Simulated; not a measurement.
**MnAl₂Cr₃: single-point calculation (part 1 of 2)**

The run: single-point calculation of MnAl₂Cr₃ (6 atoms in the cell). Method and program: DFT r2SCAN, scalar-relativistic, plane waves, PAW, spin-polarised.

The structure derives from a Materials Project entry. Figures and captions count atoms from 1; the log counts them from 0 in places.

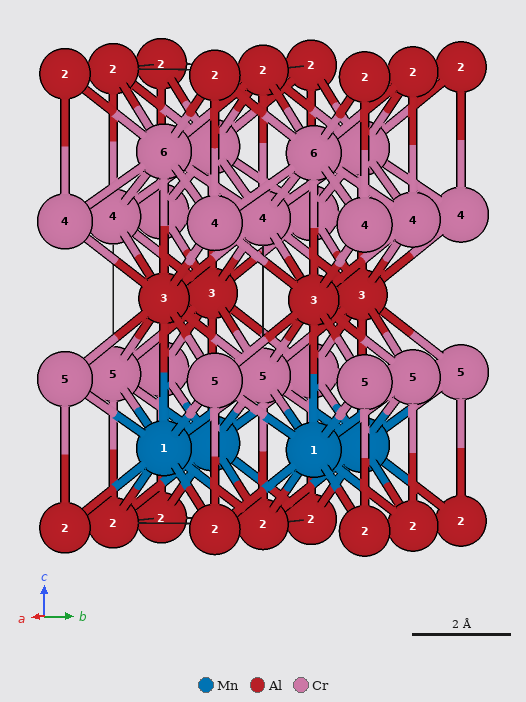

**Figure 1.** The structure (ball-and-stick view of the cell of the calculation, repeated 2 × 2 × 1, seen at an oblique angle; atoms are numbered from 1 in the order of the input).

## Key numbers

```tsv
quantity	value
outcome	converged
space group (tolerance 0.01 Å)	P4mm (99)
electrons treated	63
free energy	−15133.1519 eV
Fermi energy	11.391 eV
gap on the k-point mesh	none (metallic)
net moment of the cell	−0.26 μB
integrated absolute moment	15.08 μB
pressure	−11.30 GPa
largest force (length of the vector)	0.172 eV/Å
hardware	2 threads of Arm Neoverse N1, 98 GiB of memory available, shared host
wall time	5.8 min (CPU time 11 min)
peak memory	1 GiB
```

## Remarks

Warnings of the run: the state was not tested for a lower one. The cell is under a tension of 11.3 GPa at this level, so it is not at its equilibrium volume.

## Input
```yaml
crystal:
  lattice:
    - [3.2439821392, 0.0, 0.0]
    - [0.0, 3.2439821392, 0.0]
    - [0.0, 0.0, 9.3631611114]
  atoms:
    - { symbol: Mn, position: [0.5, 0.5, 0.17133546], spin: -3.33 }
    - { symbol: Al, position: [0.0, 0.0, 0.99994327], spin: 0.09 }
    - { symbol: Al, position: [0.5, 0.5, 0.50157748], spin: -0.09 }
    - { symbol: Cr, position: [0.0, 0.0, 0.67469241], spin: 2.51 }
    - { symbol: Cr, position: [0.0, 0.0, 0.32746966], spin: 2.62 }
    - { symbol: Cr, position: [0.5, 0.5, 0.82498174], spin: -2.57 }
magnetization:
  spin_polarized: true
basis:
  ecutwfc: 500
  fft_grid_basis: typed
kpoints:
  mp_grid: { grid: [12, 12, 4] }
hamiltonian:
  xc: r2scan
  pseudopotentials: { kind: paw }
scf:
  occupations: { method: gaussian, width: 0.05 }
output:
  forces: true
  stress: true
  eigenvalues: true
  bader: true
  write_density: true
  volumetric_format: npy
  populations: true
  elf: true
```

Run as:
```bash
dft run input.yaml --threads 2 --pin off --max-ram 4096MiB --backend cpu --events-out ev --progress --plain --runs-dir out
```

## Log
```
Engine: dft, aarch64-unknown-linux-gnu
Pseudopotentials: kind: paw
Pseudopotential: Mn, paw, valence charge 15, recommended cutoff 500 eV (meta_gga), Mn.paw
Pseudopotential: Al, paw, valence charge 3, recommended cutoff 500 eV (meta_gga), Al.paw
Pseudopotential: Cr, paw, valence charge 14, recommended cutoff 500 eV (meta_gga), Cr.paw
Functional definition: r2SCAN
  parameter k0 = 0.174
  parameter k1 = 0.065
  parameter a1 = 4.9479
  exchange = r2scan_x(k0 = k0, k1 = k1, a1 = a1)
  correlation = r2scan_c
Crystal: 6 atoms, lattice volume = 98.532 Å³
Basis set: ecut = 500 eV, 2495 PW (Γ), exchange–correlation on 96×96×288 points (64 copies of the dense FFT grid, shifted against one another)
Bands: 45, of which v1, the nominal top of the filled ones, is band 32 counted from 1 (31 counted from 0)
Symmetry: 8 space group operations
Space group: P4mm (ITA 99), of the structure as read, at distance tolerance 4.6e-5 Å
Magnetic group: BNS 99.163 (UNI 823), of the structure as read, at distance tolerance 4.6e-5 Å
k-points: 84 of 576 (time reversal used)
Non-local potential: Mn, projectors of the file, l = 0: 3, l = 1: 2, l = 2: 3, l = 3: 1
Non-local potential: Al, projectors of the file, l = 0: 2, l = 1: 2, l = 2: 1
Non-local potential: Cr, projectors of the file, l = 0: 3, l = 1: 2, l = 2: 3, l = 3: 1
PAW form: soft (Blöchl's): semilocal exchange-correlation on the pseudo side does not see the compensation charge
PAW frozen core: Mn, regenerated for the run's functional (the file was generated under x = pbe(κ = 0.804, μ = 0.2195149727645171), c = pbe(β = 0.06672455060314922))
PAW frozen core: Al, regenerated for the run's functional (the file was generated under x = pbe(κ = 0.804, μ = 0.2195149727645171), c = pbe(β = 0.06672455060314922))
PAW frozen core: Cr, regenerated for the run's functional (the file was generated under x = pbe(κ = 0.804, μ = 0.2195149727645171), c = pbe(β = 0.06672455060314922))
PAW one-centre angular grid: Mn, 590 points (default); XC on 160 Gauss nodes
PAW one-centre angular grid: Al, 302 points (default); XC on 160 Gauss nodes
PAW one-centre angular grid: Cr, 590 points (default); XC on 160 Gauss nodes
Initial density: superposition of atomic densities (chi_scale 0.1, normalization cell)
Starting moments: Σ|m| = 11.21 μB on 6 of 6 sites
Initial wavefunctions: pseudopotential atomic-orbital guess
Functional: x = r2scan, c = r2scan; τ floored in thin density (d = 2e-4 eV/Å³)
SCF iter   1: F=—  HF=-15131.632554 eV  |F-HF|=—  |Δ(HF+E_count)|=         —  Δρ=6.63e-2 (↑6.62e-2 ↓6.63e-2)  dr2=1.79e1  dr2_τ=7.92e-2  dr2_m=1.95e-1  M=-0.827 μB ∫|m|=11.162 μB  β_m=1.00  ethr=3.10e-3  ⟨swp⟩=6.1  Hψ=28634  notcnv=0  defer=34
Mixer restart at iter 1: flushing history
preconditioner: auto → Kerker (q_TF=auto, 2.532 Å⁻¹)  [metal: Δε(μ)=0.005 eV  Ē_g=5.326 eV  σ=0.050 eV  W_gap=0.06  n_scr=26 (ndim 8)  ℏωp=20.8 eV  f_vac=0.000  D(μ)=2.91/eV (n_scr^D=18)]
spin=Collinear: Kerker preconditioning applied to the charge; magnetization (m = ρ↑ − ρ↓) channel mixes plain (no charge-response kernel on spin).
SCF iter   2: F=—  HF=-15131.386236 eV  |F-HF|=—  |Δ(HF+E_count)|=   2.46e-1  Δρ=3.77e-2 (↑2.99e-2 ↓3.77e-2)  dr2=4.66e0  dr2_τ=2.47e-2  dr2_m=2.22e-1  M=-0.816 μB ∫|m|=12.037 μB  β_m=1.00  ethr=3.10e-3  ⟨swp⟩=2.8  Hψ=15112  notcnv=0  defer=881  κ⁻¹=1.0e0(r=1)
SCF iter   3: F=—  HF=-15132.136224 eV  |F-HF|=—  |Δ(HF+E_count)|=   7.50e-1  Δρ=1.38e-2 (↑1.38e-2 ↓1.35e-2)  dr2=5.22e-1  dr2_τ=1.04e-2  dr2_m=2.57e-2  M=-0.786 μB ∫|m|=12.928 μB  β_m=1.00  ethr=3.10e-3  ⟨swp⟩=3.2  Hψ=15174  notcnv=0  defer=821  κ⁻¹=4.1e-2(r=2)
SCF iter   4: F=—  HF=-15132.476399 eV  |F-HF|=—  |Δ(HF+E_count)|=   3.40e-1  Δρ=8.94e-3 (↑8.75e-3 ↓8.94e-3)  dr2=2.13e-1  dr2_τ=4.60e-3  dr2_m=9.21e-3  M=-0.779 μB ∫|m|=13.310 μB  β_m=1.00  ethr=8.29e-4  ⟨swp⟩=2.8  Hψ=11625  notcnv=0  defer=827  κ⁻¹=5.3e-3(r=3)
SCF iter   5: F=—  HF=-15133.419340 eV  |F-HF|=—  |Δ(HF+E_count)|=         —  Δρ=2.35e-2 (↑2.35e-2 ↓1.86e-2)  dr2=1.52e-1  dr2_τ=1.26e-2  dr2_m=3.64e-1  M=-0.226 μB ∫|m|=15.004 μB  β_m=1.00  ethr=3.38e-4  ⟨swp⟩=3.0  Hψ=15129  notcnv=0  defer=821  κ⁻¹=5.3e-3(r=3)
SCF iter   6: F=—  HF=-15133.153827 eV  |F-HF|=—  |Δ(HF+E_count)|=   2.66e-1  Δρ=1.10e-2 (↑1.10e-2 ↓7.10e-3)  dr2=2.92e-1  dr2_τ=1.74e-3  dr2_m=1.90e-2  M=-0.178 μB ∫|m|=15.218 μB  β_m=1.00  ethr=7.94e-5  ⟨swp⟩=2.9  Hψ=15520  notcnv=0  defer=892  κ⁻¹=5.3e-3(r=3)
SCF iter   7: F=—  HF=-15133.131139 eV  |F-HF|=—  |Δ(HF+E_count)|=   2.27e-2  Δρ=2.79e-3 (↑2.79e-3 ↓2.20e-3)  dr2=1.74e-2  dr2_τ=1.12e-4  dr2_m=3.08e-3  M=-0.251 μB ∫|m|=14.976 μB  β_m=0.48  ethr=7.94e-5  ⟨swp⟩=2.5  Hψ=14703  notcnv=0  defer=896  κ⁻¹=1.5e-3(r=4)
SCF iter   8: F=—  HF=-15133.143686 eV  |F-HF|=—  |Δ(HF+E_count)|=   1.25e-2  Δρ=1.26e-3 (↑1.20e-3 ↓1.26e-3)  dr2=8.42e-3  dr2_τ=5.87e-5  dr2_m=3.99e-4  M=-0.249 μB ∫|m|=15.065 μB  β_m=1.00  ethr=2.76e-5  ⟨swp⟩=2.0  Hψ=12222  notcnv=0  defer=901  κ⁻¹=2.8e-4(r=5)
SCF iter   9: F=—  HF=-15133.150606 eV  |F-HF|=—  |Δ(HF+E_count)|=   6.92e-3  Δρ=7.07e-4 (↑7.07e-4 ↓6.33e-4)  dr2=3.17e-3  dr2_τ=1.42e-5  dr2_m=7.47e-5  M=-0.262 μB ∫|m|=15.091 μB  β_m=1.00  ethr=1.34e-5  ⟨swp⟩=2.4  Hψ=13804  notcnv=0  defer=914  κ⁻¹=1.5e-4(r=6)
SCF iter  10: F=—  HF=-15133.151486 eV  |F-HF|=—  |Δ(HF+E_count)|=   8.80e-4  Δρ=4.16e-4 (↑2.18e-4 ↓4.16e-4)  dr2=3.43e-4  dr2_τ=2.79e-6  dr2_m=3.31e-5  M=-0.269 μB ∫|m|=15.093 μB  β_m=1.00  ethr=5.04e-6  ⟨swp⟩=2.0  Hψ=13455  notcnv=0  defer=914  κ⁻¹=1.7e-5(r=7)
SCF iter  11: F=—  HF=-15133.151521 eV  |F-HF|=—  |Δ(HF+E_count)|=   3.48e-5  Δρ=2.41e-4 (↑2.41e-4 ↓1.66e-4)  dr2=1.38e-4  dr2_τ=1.52e-6  dr2_m=3.94e-6  M=-0.266 μB ∫|m|=15.092 μB  β_m=1.00  ethr=5.45e-7  ⟨swp⟩=2.0  Hψ=10099  notcnv=0  defer=914  κ⁻¹=7.6e-6(r=8)
SCF iter  12: F=—  HF=-15133.151829 eV  |F-HF|=—  |Δ(HF+E_count)|=   3.08e-4  Δρ=1.74e-4 (↑1.56e-4 ↓1.74e-4)  dr2=4.90e-5  dr2_τ=8.72e-7  dr2_m=1.33e-5  M=-0.264 μB ∫|m|=15.084 μB  β_m=1.00  ethr=2.19e-7  ⟨swp⟩=2.0  Hψ=12820  notcnv=0  defer=914  κ⁻¹=3.0e-6(r=8)
SCF iter  13: F=—  HF=-15133.151930 eV  |F-HF|=—  |Δ(HF+E_count)|=   1.01e-4  Δρ=5.18e-5 (↑4.94e-5 ↓5.18e-5)  dr2=1.05e-5  dr2_τ=9.02e-8  dr2_m=6.06e-7  M=-0.262 μB ∫|m|=15.084 μB  β_m=1.00  ethr=7.78e-8  ⟨swp⟩=2.0  Hψ=12862  notcnv=0  defer=914  κ⁻¹=8.9e-6(r=8)
SCF iter  14: F=—  HF=-15133.151934 eV  |F-HF|=—  |Δ(HF+E_count)|=   3.37e-6  Δρ=3.73e-5 (↑3.47e-5 ↓3.73e-5)  dr2=6.02e-6  dr2_τ=5.89e-8  dr2_m=1.58e-7  M=-0.262 μB ∫|m|=15.085 μB  β_m=1.00  ethr=1.67e-8  ⟨swp⟩=2.0  Hψ=11333  notcnv=0  defer=914  κ⁻¹=1.5e-6(r=8)
SCF iter  15: F=—  HF=-15133.151935 eV  |F-HF|=—  |Δ(HF+E_count)|=   1.49e-6  Δρ=1.51e-5 (↑1.51e-5 ↓1.41e-5)  dr2=9.48e-7  dr2_τ=7.93e-9  dr2_m=8.28e-8  M=-0.263 μB ∫|m|=15.085 μB  β_m=1.00  ethr=9.56e-9  ⟨swp⟩=2.0  Hψ=10354  notcnv=0  defer=914  κ⁻¹=8.1e-6(r=8)
SCF iter  16: F=—  HF=-15133.151936 eV  |F-HF|=—  |Δ(HF+E_count)|=   1.11e-6  Δρ=9.67e-6 (↑9.67e-6 ↓8.61e-6)  dr2=4.15e-7  dr2_τ=2.78e-9  dr2_m=1.29e-8  M=-0.263 μB ∫|m|=15.085 μB  β_m=1.00  ethr=1.51e-9  ⟨swp⟩=2.0  Hψ=12779  notcnv=0  defer=914  κ⁻¹=1.7e-5(r=8)
SCF iter  17: F=—  HF=-15133.151936 eV  |F-HF|=—  |Δ(HF+E_count)|=   6.96e-8  Δρ=7.23e-6 (↑7.23e-6 ↓5.15e-6)  dr2=1.86e-7  dr2_τ=1.23e-9  dr2_m=5.79e-9  M=-0.263 μB ∫|m|=15.085 μB  β_m=1.00  ethr=6.59e-10  ⟨swp⟩=2.0  Hψ=11356  notcnv=0  defer=914  κ⁻¹=9.6e-6(r=8)
SCF iter  18: F=—  HF=-15133.151936 eV  |F-HF|=—  |Δ(HF+E_count)|=   1.82e-8  Δρ=3.84e-6 (↑3.34e-6 ↓3.84e-6)  dr2=5.44e-8  dr2_τ=4.58e-10  dr2_m=3.37e-9  M=-0.263 μB ∫|m|=15.085 μB  β_m=1.00  ethr=2.95e-10  ⟨swp⟩=2.0  Hψ=11502  notcnv=0  defer=914  κ⁻¹=5.9e-5(r=8)
SCF iter  19: F=—  HF=-15133.151936 eV  |F-HF|=—  |Δ(HF+E_count)|=   9.55e-9  Δρ=5.38e-6 (↑5.38e-6 ↓3.85e-6)  dr2=1.42e-7  dr2_τ=6.85e-10  dr2_m=7.08e-9  M=-0.263 μB ∫|m|=15.085 μB  β_m=1.00  ethr=8.64e-11  ⟨swp⟩=2.0  Hψ=11385  notcnv=0  defer=914  κ⁻¹=1.0e-4(r=8)
SCF iter  20: F=-15133.151936 eV  HF=-15133.151936 eV  |F-HF|=1.36e-8  |Δ(HF+E_count)|=   1.49e-8  Δρ=3.69e-6 (↑3.69e-6 ↓2.61e-6)  dr2=3.62e-8  dr2_τ=2.87e-10  dr2_m=2.23e-9  M=-0.262 μB ∫|m|=15.085 μB  ethr=8.64e-11  ⟨swp⟩=8.7  Hψ=31865  notcnv=0
SCF 1 converged in 20 iterations: F = -15133.151936 eV  dr2 = 3.62e-8
  greatest PAW one-centre occupation: 1.003 electrons in one spin orbital (limit 2), on the Mn atom at site 0 (counted from 0), in its partial waves of l = 1
```

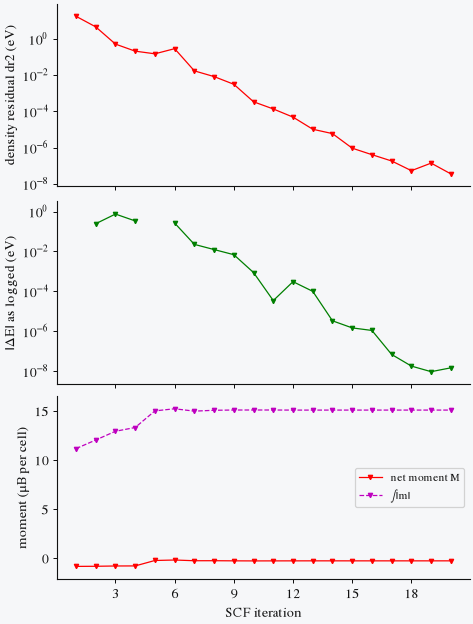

**Figure 2.** Convergence of the self-consistent field: density residual dr2, size of the energy change and magnetic moment against the SCF iteration. The residual comes down, with one marked jump up, by a factor of about 2.5, at step 19. The net moment goes from −0.8 to −0.3 μB per cell.
